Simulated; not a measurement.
# Magnetic order in a calculation of EuNi₂Si₂

EuNi₂Si₂ (space group I4/mmm, No. 139). Collinear spins, LDA+U. Arrows show the moments; their direction in space is only a way to draw them. Other atoms are drawn small. Thin lines mark a cell that repeats in the calculation.

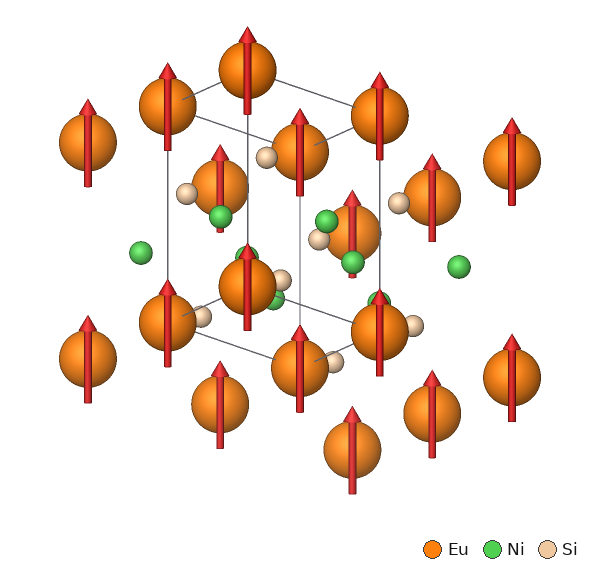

The Eu atoms carry 6.83 μB each, as the program attributes them to the atoms. The cell that ran holds one such atom, so the moments of all Eu atoms are parallel by construction. One run doesn't tell whether another order has a lower energy.

Measured cost: 57 s on 4 threads of Arm Neoverse V1, shared host (SCF, LDA+U, spin-polarised, EuSi2Ni2, 5 atoms, k-mesh 14×14×14, cutoff 420 eV).
